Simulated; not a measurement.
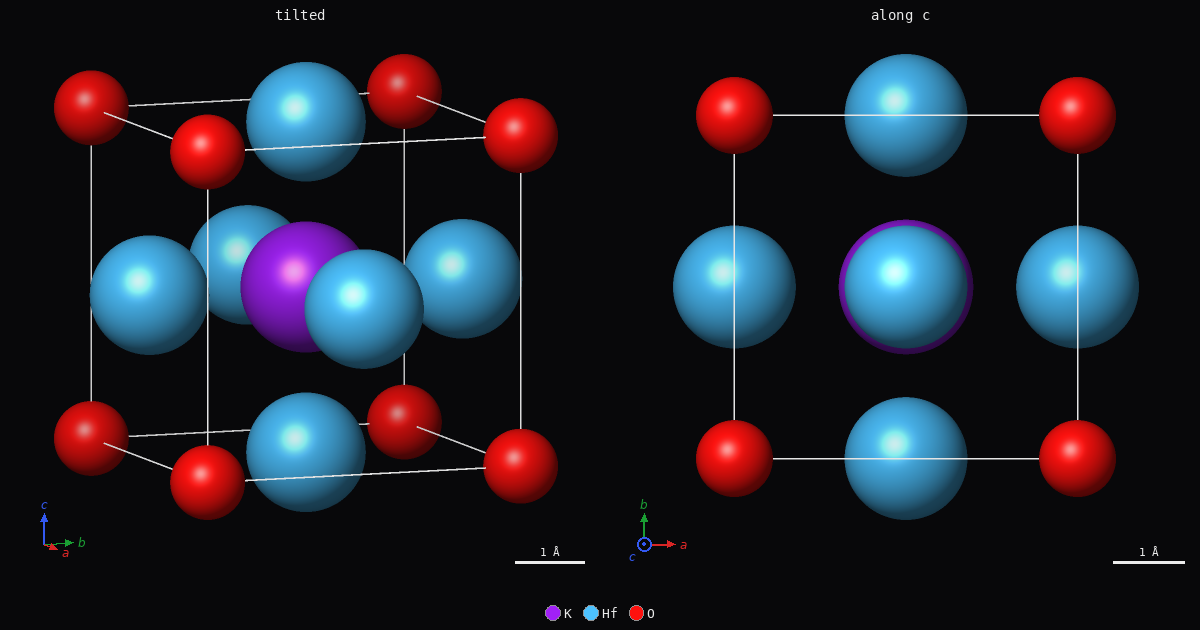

Crystal structure, spheres-only style, seen slightly off an axis and along the c axis. Lines trace the edges of the conventional unit cell. Cell: a = 4.89 Å, b = 4.89 Å, c = 4.89 Å, α = 90.00°, β = 90.00°, γ = 90.00°.

Origin of the cell: a structure type filled with these elements by a generator (whether the compound takes this form wasn't checked). Earlier steps of the study may have refined or changed the cell and positions. It was the input of a calculation with the program.

Notes on the structure:

Answer. Composition: KHf3O. The symmetry is that of Pm-3m (No. 221), on a primitive cubic lattice. The arrangement is known as cubic antiperovskite. Counting shared atoms by their share gives 1 K, 3 Hf, 1 O, or 5 atoms.

Run with an electronic-structure code, DFT PBE, scalar-relativistic, plane waves, PAW and these settings: wavefunction cutoff 420 eV, 8×8×8 k-mesh, Gaussian smearing of 0.1 eV, no spin polarisation.

Is it conducting or gapped at this level?

Answer. A metal: bands cross the Fermi level.

What charge does Bader's analysis assign to each element?

Answer. K -0.86 e; Hf +0.61 e; O -0.96 e.

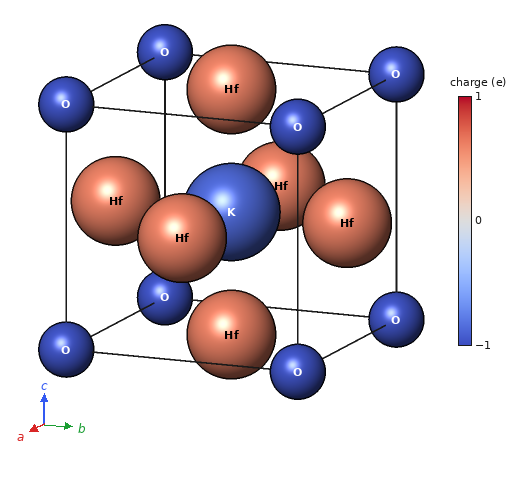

The atoms coloured by those charges. The run's cell of 5 atoms is drawn.

Is the structure relaxed at this level of theory?

Answer. Yes. All forces vanish to within 0.01 eV/Å. The pressure is 0.0 GPa, close to zero.

Time and hardware: the PBE single point behind this (5 atoms in its input) took 91 s on one thread of Arm Neoverse V2, with a peak memory of 0.6 GiB. Launch command: `dft run input.yaml --threads 1 --pin off --max-ram 2560MiB --backend cpu --events-out ev --progress --plain --runs-dir out`. The host was shared, so the time is rough. The program was a development build.
